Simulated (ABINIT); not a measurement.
AlN (F-43m), treated twice.

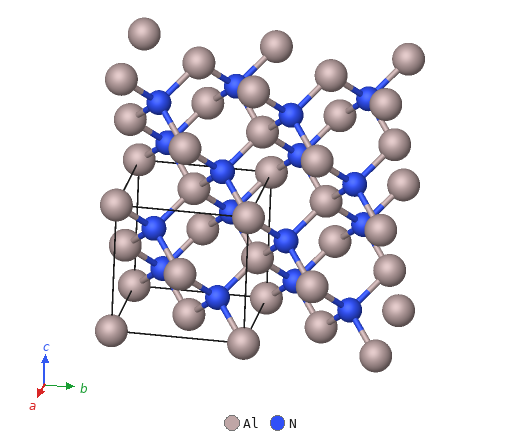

The structure (aluminium light grey, nitrogen blue). Bonds to atoms that aren't drawn are left out. 1×2×2 conventional cells are drawn. Some periodic images of atoms are drawn too.

```xyz
2
Lattice="0.0000 2.1840 2.1840 2.1840 0.0000 2.1840 2.1840 2.1840 0.0000" Properties=species:S:1:pos:R:3 pbc="T T T"
Al    0.0000    0.0000    0.0000
N     3.2760    3.2760    3.2760
```

The cell and positions are those that the Materials Project relaxed with its own functionals (PBE, PBE+U or r2SCAN), kept fixed. This is not the form that AlN usually takes at ambient conditions.

The first (ABINIT, G0W0 on PBE, norm-conserving files, 6×6×6 mesh, 70 bands, screening to 149.7 eV, Godby-Needs plasmon pole) moved the gap on the mesh from 3.32 eV to 4.39 eV.

**Question.** What gap does the second give (ABINIT, G0W0 on PBE, norm-conserving files, 6×6×6 mesh, 368 bands, screening to 466.9 eV, Godby-Needs plasmon pole)?

4.67 eV, that is +0.28 eV from the first. More bands and a higher cutoff deepen the correlation part, unequally for the two edges.

In the G0W0 run levels were corrected at 3 k points alone, so a gap called «on the mesh» is the least over those, and an edge elsewhere would be missed.

Measured cost of this study's runs, whether or not they are used above (ABINIT, PBE, AlN, 2 atoms, cutoff 36 Ha), all on 8 MPI ranks of Arm Neoverse V2, shared host:

| run | k-mesh | bands | screening cutoff | frequencies | wall time |
| --- | --- | --- | --- | --- | --- |
| SCF | 8×8×8 | – | – | – | 2.7 s |
| states at fixed density | 6×6×6 | 540 | – | – | 7.7 s |
| screening | 6×6×6 | 70 | 5.5 Ha | plasmon pole | 11 s |
| G0W0 self-energy | 6×6×6 | 70 | 5.5 Ha | plasmon pole | 3 s |
| screening | 6×6×6 | 368 | 17.2 Ha | plasmon pole | 4.2 min |
| G0W0 self-energy | 6×6×6 | 368 | 17.2 Ha | plasmon pole | 3 min |

Each time is that of one step. Some steps read the files of earlier runs, which need not all be listed here.

[Paths, hosts, dates, memory and timing lines, banners, echoed tables and standing remarks are left out of the program output.]

[Logs are printed without paths, hosts, clocks, repeated set-up lines and the standing remarks that a program may print on its own settings, such as how far it seeks lower states.]

[Runs of the session that timed out or met a known fault of the program may be left out.]

[Hosts, paths, dates, database ids (printed as entryN), source tags and the programs' standing remarks are cut or masked in the printed files.]

[G0W0 gaps are taken among the corrected bands and points alone; a level outside them can change the order at an edge.]

[Where the unnamed code stands beside ABINIT at settings called matched, ABINIT's density can come from a denser mesh and the files from another edition; pairs whose starting gaps differed by over 0.03 eV were left out, so agreement reads better than it is.]
